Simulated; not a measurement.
# CH5AlOSi: single points with varied inputs

How do the results and run time of CH5AlOSi respond when the settings are drawn wide?

Computed with an electronic-structure code, Gaussian basis. Level: the settings change from run to run.

### 1 The molecule

The geometry comes from an earlier relaxation with PBE0-D4 in a triple-zeta def2 set; it is a stationary point, not always the lowest conformer.

SMILES `C1[O][AlH][SiH2]1`, 9 atoms, charge 0, spin multiplicity 1.

Atoms are counted from 1 here; the program's logs count them from 0.

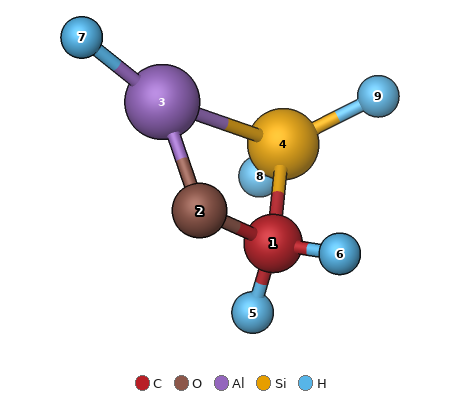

The geometry (carbon red, oxygen brown, aluminium purple, silicon amber, hydrogen blue); atoms are numbered from 1 in the order of the file.

### 2 PBE/def2-TZVP

Options: charge +1, multiplicity 2.

in.yaml reads:

```yaml
crystal:
  periodic: [false, false, false]
  atoms:
    - {symbol: C, position_ang: [-0.494521, 0.806831, -0.506749]}
    - {symbol: O, position_ang: [0.904874, 0.869777, -0.840289]}
    - {symbol: Al, position_ang: [1.649210, -0.443325, -0.008753]}
    - {symbol: Si, position_ang: [-0.645477, -0.721887, 0.668704]}
    - {symbol: H, position_ang: [-1.086626, 0.695007, -1.421080]}
    - {symbol: H, position_ang: [-0.800824, 1.740983, -0.024421]}
    - {symbol: H, position_ang: [3.191685, -0.790565, -0.064455]}
    - {symbol: H, position_ang: [-1.509692, -1.814221, 0.138180]}
    - {symbol: H, position_ang: [-1.120130, -0.388899, 2.041765]}
basis:
  gaussian: {orbitals: def2-TZVP}
total_charge: 1
magnetization: {spin_polarized: true, initial_magnetization: 1}
hamiltonian: {xc: {name: PBE}}
output: {forces: true}
```

Started as:

```sh
dft run in.yaml --threads 2 --pin off --events-out ev --progress --plain --max-ram 4352MiB
```

Output:

```text
Functional definition: PBE
  name "PBE"
  cite "Perdew, Burke & Ernzerhof, Phys. Rev. Lett. 77, 3865 (1996) doi:10.1103/PhysRevLett.77.3865"
  parent pbe
  parameter kappa = 0.804
  parameter beta = 0.06672455060314922
  exchange = pbe_x(kappa = kappa, mu = beta*pi^2/3)
  correlation = pbe_c(beta = beta)
1062 factors; their error is unknown
mean field evaluation 1: about -17597.2850 eV, gradient 7.5e1 eV
mean field evaluation 2: about -17295.3546 eV, gradient 1.8e2 eV
mean field evaluation 4: about -17605.1020 eV, gradient 6.2e1 eV
mean field evaluation 8: about -17621.2600 eV, gradient 3.3e0 eV
mean field evaluation 16: about -17621.3137 eV, gradient 1.8e0 eV
mean field evaluation 32: about -17621.3151 eV, gradient 2.9e-6 eV
mean field -17621.31508163 eV, -647.5713850934 hartree, gradient 2.9e-6 eV, S^2 0.754870; 6 other end points of the search recorded, 0 dependent functions left out
the calculation of the forces begins
reference -17621.31512901 eV, -647.5713868345 hartree; 23, 22 occupied and 143, 144 virtual orbitals, 1062 factors
Total energy: -17621.31512901 eV, -647.5713868345 hartree
Atom 0 at    -0.494521     0.806831    -0.506749 Å, force     1.229338     0.256161    -0.442868 eV/Å
Atom 1 at     0.904874     0.869777    -0.840289 Å, force     0.400959     0.073016    -0.136147 eV/Å
Atom 2 at     1.649210    -0.443325    -0.008753 Å, force     1.033560     1.103705    -1.038828 eV/Å
Atom 3 at    -0.645477    -0.721887     0.668704 Å, force    -2.959410    -0.313034     0.839773 eV/Å
Atom 4 at    -1.086626     0.695007    -1.421080 Å, force    -0.261751    -0.509446    -0.157490 eV/Å
Atom 5 at    -0.800824     1.740983    -0.024421 Å, force    -0.110358     0.044000     0.581581 eV/Å
Atom 6 at     3.191685    -0.790565    -0.064455 Å, force     0.054557    -0.313887     0.224248 eV/Å
Atom 7 at    -1.509692    -1.814221     0.138180 Å, force     0.279607    -0.269543    -0.067988 eV/Å
Atom 8 at    -1.120130    -0.388899     2.041765 Å, force     0.333497    -0.070971     0.197717 eV/Å
Dipole moment:     0.058533    -0.474384     0.343514 e Å
```

It took 7.5 s on 2 threads of Intel Xeon 6975P-C, shared host.

Largest force 3.092 eV/Å, ⟨S²⟩ 0.755.

### 3 SPW92/def2-mTZVPP

This run has high accuracy.

Edit in.yaml of step 2 so:

```diff
@@ -13,6 +13,5 @@
 basis:
-  gaussian: {orbitals: def2-TZVP}
-total_charge: 1
-magnetization: {spin_polarized: true, initial_magnetization: 1}
-hamiltonian: {xc: {name: PBE}}
+  gaussian: {orbitals: def2-mTZVPP}
+hamiltonian: {xc: {name: SPW92}}
+accuracy: high
 output: {forces: true}
```

Launched as before.

Output:

```text
Functional definition: SPW92
  name "SPW92"
  cite "Dirac, Proc. Camb. Phil. Soc. 26, 376 (1930) doi:10.1017/S0305004100016108"
  cite "Slater, Phys. Rev. 81, 385 (1951) doi:10.1103/PhysRev.81.385"
  cite "Perdew & Wang, Phys. Rev. B 45, 13244 (1992) doi:10.1103/PhysRevB.45.13244"
  exchange = slater_x
  correlation = pw_c
2457 factors; integrals over basis functions are off by at most 3.7e-9 eV
mean field evaluation 1: about -17545.1840 eV, gradient 7.1e1 eV
mean field evaluation 2: about -17373.7301 eV, gradient 2.2e2 eV
mean field evaluation 4: about -17554.3501 eV, gradient 3.0e1 eV
mean field evaluation 8: about -17556.0118 eV, gradient 6.1e-1 eV
mean field evaluation 16: about -17556.0114 eV, gradient 8.7e-5 eV
mean field -17556.01138465 eV, -645.1715184941 hartree, gradient 1.7e-8 eV, S^2 0.000000; 0 other end points of the search recorded, 0 dependent functions left out
the calculation of the forces begins
reference -17556.01138880 eV, -645.1715186463 hartree; 23, 23 occupied and 94, 94 virtual orbitals, 2457 factors
Total energy: -17556.01138880 eV, -645.1715186463 hartree
Atom 0 at    -0.494521     0.806831    -0.506749 Å, force     0.331577    -0.278235     0.139742 eV/Å
Atom 1 at     0.904874     0.869777    -0.840289 Å, force    -0.127402     0.155769    -0.089824 eV/Å
Atom 2 at     1.649210    -0.443325    -0.008753 Å, force    -0.101494    -0.160259     0.139243 eV/Å
Atom 3 at    -0.645477    -0.721887     0.668704 Å, force     0.158250     0.126793    -0.126194 eV/Å
Atom 4 at    -1.086626     0.695007    -1.421080 Å, force    -0.181122    -0.057526    -0.290422 eV/Å
Atom 5 at    -0.800824     1.740983    -0.024421 Å, force    -0.086519     0.288327     0.172257 eV/Å
Atom 6 at     3.191685    -0.790565    -0.064455 Å, force     0.141625    -0.003396    -0.026044 eV/Å
Atom 7 at    -1.509692    -1.814221     0.138180 Å, force    -0.087834    -0.111469    -0.060650 eV/Å
Atom 8 at    -1.120130    -0.388899     2.041765 Å, force    -0.047082     0.039996     0.141892 eV/Å
Dipole moment:    -0.052037    -0.158615     0.129645 e Å
```

Run time: 3.1 s. Hardware: 2 threads of Intel Xeon 6975P-C, shared host.

Largest force 0.455 eV/Å, dipole 1.02 D.

### 4 PBE0/def2-mTZVP

Edit in.yaml of step 3 so:

```diff
@@ -13,5 +13,3 @@
 basis:
-  gaussian: {orbitals: def2-mTZVPP}
-hamiltonian: {xc: {name: SPW92}}
-accuracy: high
-output: {forces: true}
+  gaussian: {orbitals: def2-mTZVP}
+hamiltonian: {xc: {name: PBE0}}
```

The command is unchanged.

Output:

```text
Functional definition: PBE0
  name "PBE0"
  cite "Adamo & Barone, J. Chem. Phys. 110, 6158 (1999) doi:10.1063/1.478522"
  cite "Perdew, Burke & Ernzerhof, Phys. Rev. Lett. 77, 3865 (1996) doi:10.1103/PhysRevLett.77.3865"
  parent pbe
  parameter a = 0.25
  parameter kappa = 0.804
  parameter beta = 0.06672455060314922
  exchange = (1 - a)*pbe_x(kappa = kappa, mu = beta*pi^2/3) + a*exact_x
  correlation = pbe_c(beta = beta)
1030 factors; their error is unknown
mean field evaluation 1: about -17624.2413 eV, gradient 5.8e1 eV
mean field evaluation 2: about -17585.1310 eV, gradient 1.4e2 eV
mean field evaluation 4: about -17630.8864 eV, gradient 1.1e1 eV
mean field evaluation 8: about -17631.1281 eV, gradient 8.1e-2 eV
mean field evaluation 16: about -17631.2333 eV, gradient 6.5e-5 eV
mean field -17631.23331461 eV, -647.9358734326 hartree, gradient 6.5e-5 eV, S^2 0.000000; 0 other end points of the search recorded, 0 dependent functions left out
reference -17631.23334947 eV, -647.9358747138 hartree; 23, 23 occupied and 79, 79 virtual orbitals, 1030 factors
Total energy: -17631.23334947 eV, -647.9358747138 hartree
```

Run time: 0.95 s. Hardware: 2 threads of Intel Xeon 6975P-C, shared host.

### 5 wPBEh/6-31G

This run has atoms shaken by 0.15 Å, finite nuclei, relativity set to scalar.

in.yaml reads:

```yaml
crystal:
  periodic: [false, false, false]
  atoms:
    - {symbol: C, position_ang: [-0.622656, 0.828882, -0.505511]}
    - {symbol: O, position_ang: [0.787615, 0.935770, -0.748544]}
    - {symbol: Al, position_ang: [1.822390, -0.532959, 0.044911]}
    - {symbol: Si, position_ang: [-0.378769, -0.629656, 0.632908]}
    - {symbol: H, position_ang: [-1.069014, 0.777859, -1.102882]}
    - {symbol: H, position_ang: [-0.871938, 1.573751, -0.105484]}
    - {symbol: H, position_ang: [2.984636, -0.558962, 0.003850]}
    - {symbol: H, position_ang: [-1.456589, -1.838520, 0.056550]}
    - {symbol: H, position_ang: [-1.018655, -0.302079, 2.255189]}
basis:
  gaussian: {orbitals: 6-31G, nuclear_model: gaussian}
hamiltonian: {xc: {name: wPBEh}, pseudopotentials: {relativity: scalar}}
output: {forces: true}
```

Same command.

Output:

```text
Functional definition: wPBEh
  name "wPBEh"
  cite "Heyd, Scuseria & Ernzerhof, J. Chem. Phys. 118, 8207 (2003) doi:10.1063/1.1564060"
  cite "Krukau, Vydrov, Izmaylov & Scuseria, J. Chem. Phys. 125, 224106 (2006) doi:10.1063/1.2404663"
  cite "Heyd & Scuseria, J. Chem. Phys. 120, 7274 (2004) doi:10.1063/1.1668634"
  cite "Ernzerhof & Perdew, J. Chem. Phys. 109, 3313 (1998) doi:10.1063/1.476928"
  cite "Perdew, Burke & Ernzerhof, Phys. Rev. Lett. 77, 3865 (1996) doi:10.1103/PhysRevLett.77.3865"
  parent pbe
  parameter a = 0.25
  parameter omega = 0.11/bohr
  exchange = wpbe_x - a*pbe_x_sr(omega) + a*exact_x_sr(omega)
  correlation = pbe_c
644 factors; integrals over basis functions are off by at most 1.8e-4 eV
112 factors; integrals over basis functions are off by at most 4.4e-7 eV
mean field evaluation 1: about -17637.9542 eV, gradient 5.5e1 eV
mean field evaluation 2: about -17509.6276 eV, gradient 1.8e2 eV
mean field evaluation 4: about -17645.3365 eV, gradient 1.0e1 eV
mean field evaluation 8: about -17645.8413 eV, gradient 8.1e-1 eV
mean field evaluation 16: about -17645.8437 eV, gradient 7.4e-5 eV
mean field -17645.84369859 eV, -648.4727951409 hartree, gradient 1.7e-5 eV, S^2 0.000000; 0 other end points of the search recorded, 0 dependent functions left out
the calculation of the forces begins
reference -17645.84374129 eV, -648.4727967098 hartree; 23, 23 occupied and 31, 31 virtual orbitals, 644 factors
Total energy: -17645.84374129 eV, -648.4727967098 hartree
Relativity: scalar
Atom 0 at    -0.622656     0.828882    -0.505511 Å, force    23.870549    -7.247217    23.075237 eV/Å
Atom 1 at     0.787615     0.935770    -0.748544 Å, force     3.367948    -0.782703    -0.849525 eV/Å
Atom 2 at     1.822390    -0.532959     0.044911 Å, force   -14.226984     2.707602    -0.784011 eV/Å
Atom 3 at    -0.378769    -0.629656     0.632908 Å, force    -5.258156    -2.483630     2.698311 eV/Å
Atom 4 at    -1.069014     0.777859    -1.102882 Å, force   -20.593933    -3.674298   -29.323221 eV/Å
Atom 5 at    -0.871938     1.573751    -0.105484 Å, force    -3.707402    11.434269     6.937141 eV/Å
Atom 6 at     2.984636    -0.558962     0.003850 Å, force    14.140007    -0.502412    -0.564155 eV/Å
Atom 7 at    -1.456589    -1.838520     0.056550 Å, force     1.400916     1.090075     0.878564 eV/Å
Atom 8 at    -1.018655    -0.302079     2.255189 Å, force     1.007056    -0.541687    -2.068340 eV/Å
Dipole moment:     0.381228    -0.349724     0.112414 e Å
```

Wall time 1.1 s (2 threads of Intel Xeon 6975P-C, shared host).

Largest force 36.020 eV/Å, dipole 2.54 D.

### 6 LC-wPBE/def2-mTZVPP

This run has charge -1, multiplicity 2, restricted open-shell orbitals, a grid of angular degree 47, high accuracy.

in.yaml reads:

```yaml
crystal:
  periodic: [false, false, false]
  atoms:
    - {symbol: C, position_ang: [-0.494521, 0.806831, -0.506749]}
    - {symbol: O, position_ang: [0.904874, 0.869777, -0.840289]}
    - {symbol: Al, position_ang: [1.649210, -0.443325, -0.008753]}
    - {symbol: Si, position_ang: [-0.645477, -0.721887, 0.668704]}
    - {symbol: H, position_ang: [-1.086626, 0.695007, -1.421080]}
    - {symbol: H, position_ang: [-0.800824, 1.740983, -0.024421]}
    - {symbol: H, position_ang: [3.191685, -0.790565, -0.064455]}
    - {symbol: H, position_ang: [-1.509692, -1.814221, 0.138180]}
    - {symbol: H, position_ang: [-1.120130, -0.388899, 2.041765]}
basis:
  gaussian: {orbitals: def2-mTZVPP, final_grid: {core_spheres: 20, valence_spheres: 16, degree: 47}}
total_charge: -1
magnetization: {spin_polarized: false, initial_magnetization: 1}
hamiltonian: {xc: {name: LC-wPBE}}
accuracy: high
output: {forces: true}
```

The command is unchanged.

Output:

```text
Functional definition: LC-wPBE
  name "LC-wPBE"
  cite "Vydrov & Scuseria, J. Chem. Phys. 125, 234109 (2006) doi:10.1063/1.2409292"
  cite "Heyd & Scuseria, J. Chem. Phys. 120, 7274 (2004) doi:10.1063/1.1668634"
  cite "Ernzerhof & Perdew, J. Chem. Phys. 109, 3313 (1998) doi:10.1063/1.476928"
  cite "Perdew, Burke & Ernzerhof, Phys. Rev. Lett. 77, 3865 (1996) doi:10.1103/PhysRevLett.77.3865"
  parent pbe
  parameter omega = 0.4/bohr
  exchange = pbe_x_sr(omega) + exact_x_lr(omega)
  correlation = pbe_c
2457 factors; integrals over basis functions are off by at most 3.7e-9 eV
625 factors; integrals over basis functions are off by at most 2.7e-9 eV
mean field evaluation 1: about -17632.9729 eV, gradient 2.4e1 eV
mean field evaluation 2: about -17632.9780 eV, gradient 2.4e1 eV
mean field evaluation 4: about -17634.4086 eV, gradient 3.9e0 eV
mean field evaluation 8: about -17634.4573 eV, gradient 1.1e-1 eV
mean field evaluation 16: about -17634.4575 eV, gradient 3.9e-5 eV
mean field evaluation 32: about -17633.6249 eV, gradient 5.0e0 eV
mean field -17634.45747129 eV, -648.0543590054 hartree, gradient 9.8e-8 eV, S^2 0.750000; 4 other end points of the search recorded, 0 dependent functions left out
the calculation of the forces begins
reference -17634.45747129 eV, -648.0543590054 hartree; 24, 23 occupied and 93, 94 virtual orbitals, 2457 factors
Total energy: -17634.45747129 eV, -648.0543590054 hartree
Atom 0 at    -0.494521     0.806831    -0.506749 Å, force     0.461672    -0.020570    -0.079806 eV/Å
Atom 1 at     0.904874     0.869777    -0.840289 Å, force    -1.159207     1.299592    -0.737563 eV/Å
Atom 2 at     1.649210    -0.443325    -0.008753 Å, force     0.267730    -1.189592     0.841201 eV/Å
Atom 3 at    -0.645477    -0.721887     0.668704 Å, force     1.221372    -0.145310    -0.141268 eV/Å
Atom 4 at    -1.086626     0.695007    -1.421080 Å, force    -0.068442    -0.006204    -0.065615 eV/Å
Atom 5 at    -0.800824     1.740983    -0.024421 Å, force    -0.046826     0.072002     0.039851 eV/Å
Atom 6 at     3.191685    -0.790565    -0.064455 Å, force     0.147845    -0.056352     0.009739 eV/Å
Atom 7 at    -1.509692    -1.814221     0.138180 Å, force    -0.404892     0.050734     0.102975 eV/Å
Atom 8 at    -1.120130    -0.388899     2.041765 Å, force    -0.419251    -0.004302     0.030486 eV/Å
Dipole moment:    -0.827468     0.181833     0.032048 e Å
```

Run time: 7.5 s. Hardware: 2 threads of Intel Xeon 6975P-C, shared host; peak memory 0.51 GiB.

Largest force 1.891 eV/Å.

[end of part 1 of 2]
